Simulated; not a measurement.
# CsGeBr3: biaxial against axial strain

The task, for CsGeBr3: strain the cell in the xy plane and along z independently.

Method: DFT LDA, scalar-relativistic, plane waves, PAW.

### 1 Starting point

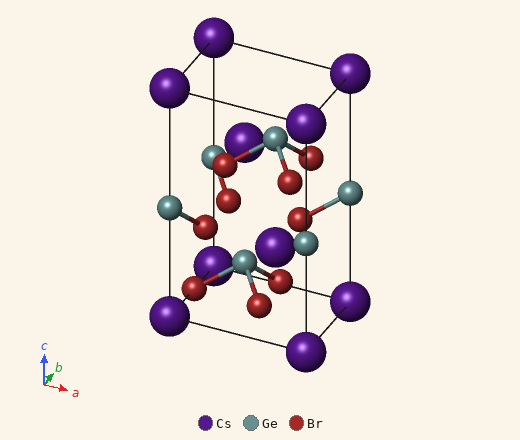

Start, viewed slightly off an axis; caesium purple, germanium teal, bromine red. Atoms on the faces are drawn again on the opposite ones. The cell drawn here is the conventional one.

Structure file:

```cif
data_structure
_symmetry_space_group_name_H-M 'R3m:H'
_symmetry_Int_Tables_number 160
_cell_length_a 7.9386
_cell_length_b 7.9386
_cell_length_c 10.0049
_cell_angle_alpha 90.000
_cell_angle_beta 90.000
_cell_angle_gamma 120.000
_cell_volume 546.04
loop_
_atom_site_label
_atom_site_type_symbol
_atom_site_symmetry_multiplicity
_atom_site_Wyckoff_symbol
_atom_site_fract_x
_atom_site_fract_y
_atom_site_fract_z
_atom_site_occupancy
Cs1 Cs 3 a 0.33333 0.66667 0.66797 1
Ge1 Ge 3 a 0.33333 0.66667 0.14375 1
Br1 Br 9 b 0.01546 0.50773 0.01320 1
```

Source of the structure: the Materials Project (structure only).

### 2 A first look at the start

File input.yaml:

```yaml
crystal:
  lattice:
    - [3.9692828316, 2.2916665113, 3.3349688208]
    - [-3.9692828316, 2.2916665113, 3.3349688208]
    - [0.0, -4.5833330226, 3.3349688208]
  atoms:
    - { symbol: Cs, position: [0.00130404, 0.00130404, 0.00130404] }
    - { symbol: Ge, position: [0.47708291, 0.47708291, 0.47708291] }
    - { symbol: Br, position: [0.02866813, 0.50547246, 0.50547246] }
    - { symbol: Br, position: [0.50547246, 0.50547246, 0.02866813] }
    - { symbol: Br, position: [0.50547246, 0.02866813, 0.50547246] }
basis:
  ecutwfc: 420
kpoints:
  mp_grid: { grid: [3, 3, 3] }
hamiltonian:
  xc: lda
scf:
  occupations: { method: gaussian, width: 0.1 }
output:
  forces: true
  stress: true
  eigenvalues: true
```

Started as:

```console
$ dft run input.yaml --threads 1 --pin off --max-ram 1228MiB --backend cpu --events-out ev --progress --plain --runs-dir out
```

The program printed, cut to the lines that bear on the results:

```text
Warning: RAYON_NUM_THREADS=1 ignored (pool sized by the plan → 1); use --threads N
[...]
Pseudopotentials: kind: paw
Pseudopotential: Cs, paw, valence charge 9, recommended cutoff 420 eV (normal), Cs.paw
Pseudopotential: Ge, paw, valence charge 14, recommended cutoff 420 eV (normal), Ge.paw
Pseudopotential: Br, paw, valence charge 7, recommended cutoff 420 eV (normal), Br.paw
Functional definition: SPW92
[...]
Crystal: 5 atoms, lattice volume = 182.015 Å³
Basis set: ecut = 420 eV, 3569 PW (Γ)
Bands: 27, of which v1, the nominal top of the filled ones, is band 22 counted from 1 (21 counted from 0)
Symmetry: 6 space group operations
Space group: R3m (ITA 160), of the structure as read, at distance tolerance 5.7e-5 Å
k-points: 6 of 27 (time reversal used)
[...]
SCF iter   1: F=—  HF=-17807.688387 eV  |F-HF|=—  |Δ(HF+E_count)|=         —  Δρ=3.67e-3  dr2=1.85e-2  ethr=1.77e-3  ⟨swp⟩=7.3  Hψ=776  notcnv=0
[...]
SCF iter   7: F=-17807.681342 eV  HF=-17807.681342 eV  |F-HF|=5.68e-9  |Δ(HF+E_count)|=   4.64e-8  Δρ=2.41e-6  dr2=2.59e-8  ethr=2.27e-10  ⟨swp⟩=10.5  Hψ=805  notcnv=0
[...]
SCF converged after 7 iterations
Free energy (F): -17807.681342 eV
[...]
E sigma→0 (E₀):  -17807.681342 eV
Fermi energy:    4.180605 eV
[...]
--- Forces (eV/Å), atoms counted from 1 ---
  atom   1  Cs    -0.00000000     0.00000000    -0.00582034
  atom   2  Ge    -0.00000000    -0.00000000     0.20210614
  atom   3  Br    -0.05710207    -0.03296789    -0.06540244
  atom   4  Br     0.00000000     0.06593579    -0.06540244
  atom   5  Br     0.05710207    -0.03296789    -0.06540244
[...]
--- Stress (GPa, compression-positive) ---
       -2.168505      -0.000000      -0.000000
       -0.000000      -2.168505       0.000000
       -0.000000       0.000000      -2.143665
  P = ⅓ Tr σ = -2.1602 GPa (-21.602 kbar)
--- Band table (eV; the first three rows and the last of 6) ---
  k-point 0: bands = ["-21.2940", "-21.2940", "-21.2722", "-21.2722", "-21.2616", "-17.7507", "-11.6826", "-10.9836", "-10.9836", "-4.5110", "-4.5110", "-4.5103", "-3.6698", "-1.1144", "-1.1144", "-0.5500", "1.2262", "1.2262", "1.3638", "1.4958", "1.4958", "1.5448", "6.3960", "7.3734", [...]
[...]
```

Wall time 2.6 s (1 thread of an x86-64 CPU, shared host); peak memory 0.44 GiB.

No relaxation comes first: the listed cell is the starting point.

### 3 The undisturbed cell

Changes to input.yaml since step 2:

```diff
@@ -14,3 +14,3 @@
 kpoints:
-  mp_grid: { grid: [3, 3, 3] }
+  mp_grid: { grid: [6, 6, 6] }
 hamiltonian:
@@ -18,3 +18,3 @@
 scf:
-  occupations: { method: gaussian, width: 0.1 }
+  occupations: { method: gaussian, width: 0.05 }
 output:
```

Started as:

```console
$ dft run input.yaml --threads 1 --pin off --max-ram 1228MiB --backend cpu --events-out ev --progress --plain --runs-dir out
```

The program printed, cut to the lines that bear on the results:

```text
Warning: RAYON_NUM_THREADS=1 ignored (pool sized by the plan → 1); use --threads N
[...]
Pseudopotentials: kind: paw
Pseudopotential: Cs, paw, valence charge 9, recommended cutoff 420 eV (normal), Cs.paw
Pseudopotential: Ge, paw, valence charge 14, recommended cutoff 420 eV (normal), Ge.paw
Pseudopotential: Br, paw, valence charge 7, recommended cutoff 420 eV (normal), Br.paw
Functional definition: SPW92
[...]
Crystal: 5 atoms, lattice volume = 182.015 Å³
Basis set: ecut = 420 eV, 3569 PW (Γ)
Bands: 27, of which v1, the nominal top of the filled ones, is band 22 counted from 1 (21 counted from 0)
Symmetry: 6 space group operations
Space group: R3m (ITA 160), of the structure as read, at distance tolerance 5.7e-5 Å
k-points: 32 of 216 (time reversal used)
[...]
SCF iter   1: F=—  HF=-17807.583605 eV  |F-HF|=—  |Δ(HF+E_count)|=         —  Δρ=3.64e-3  dr2=1.50e-2  ethr=1.77e-3  ⟨swp⟩=8.2  Hψ=4282  notcnv=0
[...]
SCF iter   7: F=-17807.577645 eV  HF=-17807.577645 eV  |F-HF|=1.00e-8  |Δ(HF+E_count)|=   3.99e-8  Δρ=3.16e-6  dr2=3.98e-8  ethr=2.27e-10  ⟨swp⟩=7.0  Hψ=4184  notcnv=0
[...]
SCF converged after 7 iterations
Free energy (F): -17807.577645 eV
[...]
E sigma→0 (E₀):  -17807.577645 eV
Fermi energy:    4.213165 eV
[...]
--- Forces (eV/Å), atoms counted from 1 ---
  atom   1  Cs    -0.00000000     0.00000000    -0.00380963
  atom   2  Ge    -0.00000000    -0.00000000     0.04991881
  atom   3  Br     0.00165933     0.00095801    -0.01534430
  atom   4  Br     0.00000000    -0.00191603    -0.01534430
  atom   5  Br    -0.00165933     0.00095801    -0.01534430
[...]
--- Stress (GPa, compression-positive) ---
       -1.906184      -0.000000       0.000000
       -0.000000      -1.906184       0.000000
        0.000000       0.000000      -1.798483
  P = ⅓ Tr σ = -1.8703 GPa (-18.703 kbar)
--- Band table (eV; the first three rows and the last of 32) ---
[... band rows left out ...]
[...]
```

It took 11 s on 1 thread of an x86-64 CPU, shared host; peak memory 0.51 GiB.

The reference gives a free energy of -17807.5776 eV, pressure -1.87 GPa, largest force 0.050 eV/Å and gap on the mesh 1.13 eV.

### 4 Setting up biaxial against axial strain

The cell is strained by p along both x and y and by q along z, with fractional coordinates fixed.

### 5 At p = -0.080, q = -0.080

Changes to input.yaml since step 3:

```diff
@@ -2,5 +2,5 @@
   lattice:
-    - [3.9692828316, 2.2916665113, 3.3349688208]
-    - [-3.9692828316, 2.2916665113, 3.3349688208]
-    - [0.0, -4.5833330226, 3.3349688208]
+    - [3.6517402051, 2.1083331904, 3.0681713151]
+    - [-3.6517402051, 2.1083331904, 3.0681713151]
+    - [0.0, -4.2166663808, 3.0681713151]
   atoms:
```

Started as:

```console
$ dft run input.yaml --threads 1 --pin off --max-ram 1228MiB --backend cpu --events-out ev --progress --plain --runs-dir out
```

The program printed, cut to the lines that bear on the results:

```text
Warning: RAYON_NUM_THREADS=1 ignored (pool sized by the plan → 1); use --threads N
[...]
Pseudopotentials: kind: paw
Pseudopotential: Cs, paw, valence charge 9, recommended cutoff 420 eV (normal), Cs.paw
Pseudopotential: Ge, paw, valence charge 14, recommended cutoff 420 eV (normal), Ge.paw
Pseudopotential: Br, paw, valence charge 7, recommended cutoff 420 eV (normal), Br.paw
Functional definition: SPW92
[...]
Crystal: 5 atoms, lattice volume = 141.733 Å³
Basis set: ecut = 420 eV, 2795 PW (Γ)
Bands: 27, of which v1, the nominal top of the filled ones, is band 22 counted from 1 (21 counted from 0)
Symmetry: 6 space group operations
Space group: R3m (ITA 160), of the structure as read, at distance tolerance 5.2e-5 Å
k-points: 32 of 216 (time reversal used)
[...]
SCF iter   1: F=—  HF=-17807.230664 eV  |F-HF|=—  |Δ(HF+E_count)|=         —  Δρ=4.12e-3  dr2=1.57e-2  ethr=1.77e-3  ⟨swp⟩=7.1  Hψ=4533  notcnv=0
[...]
SCF iter   7: F=-17807.226086 eV  HF=-17807.226086 eV  |F-HF|=3.20e-9  |Δ(HF+E_count)|=   2.96e-8  Δρ=2.92e-6  dr2=1.95e-8  ethr=2.27e-10  ⟨swp⟩=10.4  Hψ=4539  notcnv=0
[...]
SCF converged after 7 iterations
Free energy (F): -17807.226086 eV
[...]
E sigma→0 (E₀):  -17807.226086 eV
Fermi energy:    7.619014 eV
[...]
--- Forces (eV/Å), atoms counted from 1 ---
  atom   1  Cs     0.00000000    -0.00000000     0.01112917
  atom   2  Ge     0.00000000     0.00000000     2.08065163
  atom   3  Br    -1.07927146    -0.62311767    -0.69723266
  atom   4  Br    -0.00000000     1.24623533    -0.69723266
  atom   5  Br     1.07927146    -0.62311767    -0.69723266
[...]
--- Stress (GPa, compression-positive) ---
        6.914383       0.000000       0.000000
        0.000000       6.914383       0.000000
        0.000000       0.000000       5.588437
  P = ⅓ Tr σ = 6.4724 GPa (64.724 kbar)
--- Band table (eV; the first three rows and the last of 32) ---
[... band rows left out ...]
[...]
```

Wall time 9.2 s (1 thread of an x86-64 CPU, shared host); peak memory 0.49 GiB.

### 6 p = -0.080, q = 0.000

Changes to input.yaml since step 5:

```diff
@@ -2,5 +2,5 @@
   lattice:
-    - [3.6517402051, 2.1083331904, 3.0681713151]
-    - [-3.6517402051, 2.1083331904, 3.0681713151]
-    - [0.0, -4.2166663808, 3.0681713151]
+    - [3.6517402051, 2.1083331904, 3.3349688208]
+    - [-3.6517402051, 2.1083331904, 3.3349688208]
+    - [0.0, -4.2166663808, 3.3349688208]
   atoms:
```

Started as:

```console
$ dft run input.yaml --threads 1 --pin off --max-ram 1228MiB --backend cpu --events-out ev --progress --plain --runs-dir out
```

The program printed, cut to the lines that bear on the results:

```text
Warning: RAYON_NUM_THREADS=1 ignored (pool sized by the plan → 1); use --threads N
[...]
Pseudopotentials: kind: paw
Pseudopotential: Cs, paw, valence charge 9, recommended cutoff 420 eV (normal), Cs.paw
Pseudopotential: Ge, paw, valence charge 14, recommended cutoff 420 eV (normal), Ge.paw
Pseudopotential: Br, paw, valence charge 7, recommended cutoff 420 eV (normal), Br.paw
Functional definition: SPW92
[...]
Crystal: 5 atoms, lattice volume = 154.057 Å³
Basis set: ecut = 420 eV, 3011 PW (Γ)
Bands: 27, of which v1, the nominal top of the filled ones, is band 22 counted from 1 (21 counted from 0)
Symmetry: 6 space group operations
Space group: R3m (ITA 160), of the structure as read, at distance tolerance 5.4e-5 Å
k-points: 32 of 216 (time reversal used)
[...]
SCF iter   1: F=—  HF=-17807.494875 eV  |F-HF|=—  |Δ(HF+E_count)|=         —  Δρ=3.87e-3  dr2=1.41e-2  ethr=1.77e-3  ⟨swp⟩=7.1  Hψ=4515  notcnv=0
[...]
SCF iter   7: F=-17807.490958 eV  HF=-17807.490958 eV  |F-HF|=3.31e-9  |Δ(HF+E_count)|=   9.11e-9  Δρ=3.21e-6  dr2=2.76e-8  ethr=2.27e-10  ⟨swp⟩=10.4  Hψ=4342  notcnv=0
[...]
SCF converged after 7 iterations
Free energy (F): -17807.490958 eV
[...]
E sigma→0 (E₀):  -17807.490958 eV
Fermi energy:    6.415369 eV
[...]
--- Forces (eV/Å), atoms counted from 1 ---
  atom   1  Cs    -0.00000000    -0.00000000    -0.02535706
  atom   2  Ge     0.00000000     0.00000000     1.23640139
  atom   3  Br    -0.78283986    -0.45197281    -0.40364933
  atom   4  Br    -0.00000000     0.90394561    -0.40364933
  atom   5  Br     0.78283986    -0.45197281    -0.40364933
[...]
--- Stress (GPa, compression-positive) ---
        3.805842      -0.000000       0.000000
       -0.000000       3.805842      -0.000000
        0.000000       0.000000       1.583457
  P = ⅓ Tr σ = 3.0650 GPa (30.650 kbar)
--- Band table (eV; the first three rows and the last of 32) ---
[... band rows left out ...]
[...]
```

Wall time 9.8 s (1 thread of an x86-64 CPU, shared host); peak memory 0.5 GiB.

### 7 Point p = -0.080, q = 0.080

Changes to input.yaml since step 6:

```diff
@@ -2,5 +2,5 @@
   lattice:
-    - [3.6517402051, 2.1083331904, 3.3349688208]
-    - [-3.6517402051, 2.1083331904, 3.3349688208]
-    - [0.0, -4.2166663808, 3.3349688208]
+    - [3.6517402051, 2.1083331904, 3.6017663265]
+    - [-3.6517402051, 2.1083331904, 3.6017663265]
+    - [0.0, -4.2166663808, 3.6017663265]
   atoms:
```

Started as:

```console
$ dft run input.yaml --threads 1 --pin off --max-ram 1228MiB --backend cpu --events-out ev --progress --plain --runs-dir out
```

The program printed, cut to the lines that bear on the results:

```text
[...]
SCF converged after 7 iterations
Free energy (F): -17807.503370 eV
[...]
E sigma→0 (E₀):  -17807.503370 eV
Fermi energy:    5.260826 eV
[...]
--- Forces (eV/Å), atoms counted from 1 ---
  atom   1  Cs    -0.00000000    -0.00000000    -0.05067377
  atom   2  Ge    -0.00000000     0.00000000     0.36114331
  atom   3  Br    -0.51094159    -0.29499227    -0.10349311
  atom   4  Br    -0.00000000     0.58998453    -0.10349311
  atom   5  Br     0.51094159    -0.29499227    -0.10349311
[...]
--- Stress (GPa, compression-positive) ---
        1.768992      -0.000000       0.000000
       -0.000000       1.768992       0.000000
        0.000000       0.000000      -1.092373
  P = ⅓ Tr σ = 0.8152 GPa (8.152 kbar)
--- Band table (eV; the first three rows and the last of 32) ---
  k-point 0: bands = ["-20.3223", "-20.3223", "-20.2877", "-20.2877", "-20.2640", "-16.8096", "-11.2421", "-10.2775", "-10.2775", "-3.7073", "-3.7073", "-3.5710", "-2.9981", "-0.4011", "-0.4011", "-0.1243", "1.7219", "1.7219", "1.8973", "2.3819", "2.6916", "2.6916", "7.2980", "7.9672", [...]
[...]
```

Wall time 10 s (1 thread of an x86-64 CPU, shared host); peak memory 0.5 GiB.

[end of part 1 of 2]
